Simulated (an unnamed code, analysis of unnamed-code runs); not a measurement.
# BaPdF4 (I4/mcm), V_F hop (3.1 Å): attempt frequency at charge +1, part 2 of 2

Aim: the prefactor of a hop in BaPdF4 (I4/mcm) (V_F hop (3.1 Å), charge +1) from the modes of the moving atom at the start and at the top of a path found beforehand. Model: a cell of 48 host atoms with 1 F taken out.

unnamed code; plane-wave PAW DFT, r2SCAN; finite-difference force constants of the moving atom alone.

So far. Step 2 (Vibrations of the moving atom at the start point): The three modes are 182, 245 and 425 cm⁻¹: all real, a minimum for this atom with the others held.

**3. Vibrations of the moving atom at the top of the path**

The same at the top, where the mode along the path should be imaginary.

File qp1.top.modes/input.yaml:

```yaml
crystal:
  lattice:
    - [6.18121815, 6.18121815, 0.0]
    - [-6.18121815, 6.18121815, 0.0]
    - [0.0, 0.0, 10.87948385]
  atoms:
    - { symbol: Ba, position: [-0.00187904, -0.00232074, 0.74975256] }
    - { symbol: Ba, position: [-0.00204673, 0.49632788, 0.24971442] }
    - { symbol: Ba, position: [0.49796906, 0.02151524, 0.24983502] }
[... 4 atom lines left out ...]
    - { symbol: Ba, position: [0.49796776, 0.47800538, 0.24995125] }
[... 1 atom line left out ...]
    - { symbol: Pd, position: [0.24855312, 0.74975198, 0.00206188] }
[... 1 atom line left out ...]
    - { symbol: Pd, position: [0.7475983, 0.74978517, 0.49750139] }
[... 1 atom line left out ...]
    - { symbol: Pd, position: [0.25673364, 0.74982304, 0.49093835] }
[... 1 atom line left out ...]
    - { symbol: Pd, position: [0.73932965, 0.74974902, 0.0085037] }
[... 3 atom lines left out ...]
    - { symbol: F, position: [0.49796436, 0.74975371, 0.24971026] }
[... 10 atom lines left out ...]
    - { symbol: F, position: [0.75000483, 0.91344002, 0.37194224] }
[... 3 atom lines left out ...]
    - { symbol: F, position: [0.89414256, 0.74975419, 0.1363152] }
[... 1 atom line left out ...]
    - { symbol: F, position: [0.24597154, 0.91342994, 0.12759543] }
[... 3 atom lines left out ...]
    - { symbol: F, position: [0.2459869, 0.58611335, 0.12762821] }
[... 5 atom lines left out ...]
    - { symbol: F, position: [0.7500299, 0.58609478, 0.37197391] }
  symmetry: { detect: false }
total_charge: 1
basis:
  ecutwfc: 500
  xc_grid: 2
hamiltonian:
  xc: r2scan
kpoints:
  mp_grid: { grid: [1, 1, 1] }
scf:
  occupations: { method: fixed }
  max_iter: 150
phonons:
  supercell: [1, 1, 1]
  displaced_sites: [19]
  amplitude: 0.02
```

Run with:

```sh
$ dft run input.yaml --threads 4 --pin off --max-ram 7536MiB --backend cpu --events-out ev --progress --plain --runs-dir out
```

Numbers of over 12 decimals in the logs are rounded to 6 here.

The program printed:

```text
[...]
Crystal: 47 atoms, lattice volume = 831.355 Å³
Basis set: ecut = 500 eV, 21055 PW (Γ), exchange–correlation on 128×128×160 points (8 copies of the dense FFT grid, shifted against one another)
Bands: 267, of which v1, the nominal top of the filled ones, is band 220 counted from 1 (219 counted from 0)
Symmetry: 1 space group operations
k-points: 1
[...]
SCF iter   1: F=—  HF=-128749.477178 eV  |F-HF|=—  |Δ(HF+E_count)|=         —  Δρ=1.82e-2  dr2=2.45e0  dr2_τ=1.95e0  ethr=1.77e-3  ⟨swp⟩=4.0  Hψ=913  notcnv=0  defer=43
[...]
SCF iter  14: F=-128749.697439 eV  HF=-128749.697439 eV  |F-HF|=5.82e-11  |Δ(HF+E_count)|=  7.28e-11  Δρ=2.14e-7  dr2=3.83e-10  dr2_τ=4.84e-11  ethr=1.00e-12  ⟨swp⟩=16.0  Hψ=1866  notcnv=0
SCF 1 converged in 14 iterations: F = -128749.697439 eV  dr2 = 3.83e-10
[...]
SCF iter   2: F=-128749.697439 eV  HF=-128749.697439 eV  |F-HF|=5.82e-11  |Δ(HF+E_count)|=  8.73e-11  Δρ=1.05e-7  dr2=1.17e-10  dr2_τ=1.18e-11  ethr=1.00e-12  ⟨swp⟩=4.0  Hψ=737  notcnv=0
SCF 2 converged in 2 iterations: F = -128749.697439 eV  dr2 = 1.17e-10
[...]
SCF iter   9: F=-128749.696139 eV  HF=-128749.696139 eV  |F-HF|=1.46e-11  |Δ(HF+E_count)|=  1.60e-10  Δρ=1.12e-7  dr2=8.81e-11  dr2_τ=6.12e-12  ethr=1.00e-12  ⟨swp⟩=4.0  Hψ=1121  notcnv=0
SCF 3 converged in 9 iterations: F = -128749.696139 eV  dr2 = 8.81e-11
[...]
SCF iter   7: F=-128749.696141 eV  HF=-128749.696141 eV  |F-HF|=1.46e-11  |Δ(HF+E_count)|=  1.02e-10  Δρ=8.34e-8  dr2=4.76e-11  dr2_τ=5.00e-12  ethr=1.00e-12  ⟨swp⟩=3.0  Hψ=1085  notcnv=0
SCF 4 converged in 7 iterations: F = -128749.696141 eV  dr2 = 4.76e-11
[...]
SCF iter   9: F=-128749.696139 eV  HF=-128749.696139 eV  |F-HF|=1.02e-10  |Δ(HF+E_count)|=  1.46e-10  Δρ=1.11e-7  dr2=8.79e-11  dr2_τ=6.10e-12  ethr=1.00e-12  ⟨swp⟩=4.0  Hψ=1121  notcnv=0
SCF 5 converged in 9 iterations: F = -128749.696139 eV  dr2 = 8.79e-11
[...]
SCF iter   7: F=-128749.696141 eV  HF=-128749.696141 eV  |F-HF|=2.91e-11  |Δ(HF+E_count)|=  4.37e-11  Δρ=8.34e-8  dr2=4.77e-11  dr2_τ=5.01e-12  ethr=1.00e-12  ⟨swp⟩=3.0  Hψ=1085  notcnv=0
SCF 6 converged in 7 iterations: F = -128749.696141 eV  dr2 = 4.77e-11
[...]
SCF iter   9: F=-128749.697642 eV  HF=-128749.697642 eV  |F-HF|=1.31e-10  |Δ(HF+E_count)|=  3.49e-10  Δρ=8.35e-8  dr2=7.22e-11  dr2_τ=3.96e-12  ethr=1.00e-12  ⟨swp⟩=5.0  Hψ=936  notcnv=0
SCF 7 converged in 9 iterations: F = -128749.697642 eV  dr2 = 7.22e-11
[...]
SCF iter   7: F=-128749.697622 eV  HF=-128749.697622 eV  |F-HF|=2.91e-11  |Δ(HF+E_count)|=  5.82e-11  Δρ=1.02e-7  dr2=6.82e-11  dr2_τ=6.51e-12  ethr=1.00e-12  ⟨swp⟩=3.0  Hψ=961  notcnv=0
SCF 8 converged in 7 iterations: F = -128749.697622 eV  dr2 = 6.82e-11
SCF converged after 2 iterations
Free energy (F): -128749.697439 eV
[...]
Internal energy: -128749.697439 eV  (E = F + TS)
E sigma→0 (E₀):  -128749.697439 eV
Fermi energy:    5.400820 eV
[...]
--- Forces (eV/Å), atoms counted from 1 ---
  atom   1  Ba    -0.00150099     0.00212272    -0.00034519
  atom   2  Ba    -0.00703828     0.00700493     0.00012104
  atom   3  Ba    -0.00271968     0.00230041    -0.00018852
  [... 4 atoms left out ...]
  atom   8  Ba     0.00302750    -0.00343798    -0.00078236
  [... 3 atoms left out ...]
  atom  12  Pd    -0.00068621    -0.00073449     0.00094696
  [... 1 atom left out ...]
  atom  14  Pd    -0.00605506    -0.00669617    -0.01100630
  [... 1 atom left out ...]
  atom  16  Pd     0.00682004     0.00664351     0.01093702
  [... 3 atoms left out ...]
  atom  20  F     -0.00002739    -0.00009462     0.00050642
  [... 10 atoms left out ...]
  atom  31  F     -0.00083712     0.00119689    -0.00101431
  [... 5 atoms left out ...]
  atom  37  F     -0.00104257     0.00126233     0.00115725
  [... 3 atoms left out ...]
  atom  41  F      0.00121046    -0.00116283     0.00100461
  [... 5 atoms left out ...]
  atom  47  F      0.00113656    -0.00095372    -0.00092668
  max |Σ_I F_I| component: 3.43e-3 eV/Å
--- Band table (eV) ---
[...]
transpose residual: 3.7e-5 eV/Å²
[...]
frequencies among the named sites at Γ of the cell (cm⁻¹): -168.08 139.26 432.42
  unstable modes among the named sites: 1
  frequencies as built, with no sum rule (cm⁻¹): -168.23 139.20 425.66
  zero-point energy: 0.035440 eV/cell   skipped modes (ω ≤ 0): 1, of them read as no rigid motion or as one in doubt: 1 (1.000e0 modes/cell left out, lowest -168.08 cm⁻¹)
[...]
```

The job ended after 52 s (4 threads of Intel Xeon Platinum 8488C (Sapphire Rapids), shared host; peak memory 1.4 GiB; 3.1 min of CPU time).

Numbers from this step:

- free energy: -128749.6974 eV
- frequencies of moving atom: -168.1, 139.3, 432.4 cm⁻¹ (negative: imaginary)

The three modes are 168i, 139 and 432 cm⁻¹: one imaginary, a saddle of first order for this atom with the others held.

**4. Attempt frequency and hop rate**

Analysis of the runs above: harmonic transition-state theory from the moving atom's modes alone (Vineyard), r2SCAN.

It gives:

```yaml
attempt_frequency: 9.428 THz
```

Hop rate against temperature:

```
temperature (K)  hop rate (1/s)
            200         2.4e-24
            300         3.8e-12
            400          4.8e-6
            600            5.98
            800            6697
           1000           4.5e5
```

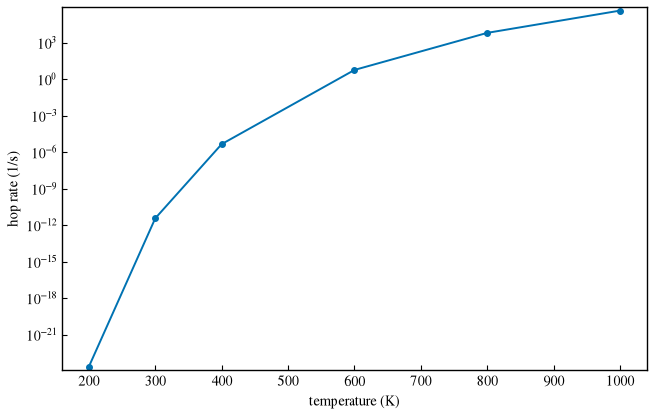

Hop rate against temperature.

**5. Outcome**

```
attempt frequency (attempt frequency and hop rate) : 9.43 THz
```

**Reading.** The attempt frequency, the product of the three frequencies at the start over that of the two real ones at the top (Vineyard), is 9.4 THz. With the barrier of 1.45 eV it gives 6.0e+00 hops a second at 600 K along this one path; equivalent neighbouring sites multiply that. The host's atoms were held, though they move along the path too, so the prefactor is rough. Keep in mind: sampling at the zone centre alone can move energies of charged and open-shell states by tenths of an eV or more in cells of this size; periodic copies of the defect are only 8.7 Å apart; spin–orbit coupling, which can matter with heavy atoms, is left out.

[Logs are printed without paths, hosts, clocks, repeated set-up lines and the standing remarks that a program may print on its own settings, such as how far it seeks lower states.]

[Hosts, paths, dates, database ids (printed as entryN), source tags and the programs' standing remarks are cut or masked in the printed files.]
